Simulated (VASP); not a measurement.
# CdO: electron bands, by element

Monteponite (CdO) in the cubic space group Fm3̄m, a = 4.695 Å. Calculated in VASP with the LDA functional (a plane-wave cutoff of 460 eV and 12 × 12 × 12 k-points). The size of the dots shows how much of each state lies on each element, as shares of the weight projected on atoms.

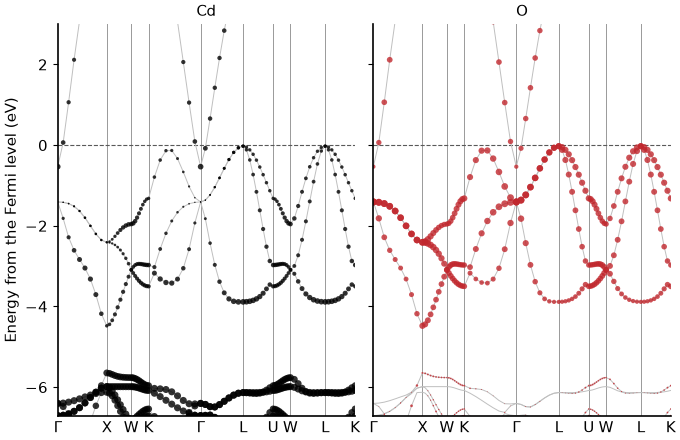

Within 0.3 eV of the Fermi level the states on these lines have 74 % of their weight on O and 26 % on Cd. The run leaves out spin–orbit coupling, which splits some of these bands by up to a few tenths of an eV.

Cost of the run (VASP, SCF and bands, LDA, CdO, 2 atoms, k-mesh 12×12×12, cutoff 460 eV): 6.8 s of wall time on 4 MPI ranks of Intel Xeon Platinum 8559C (Emerald Rapids), shared host.
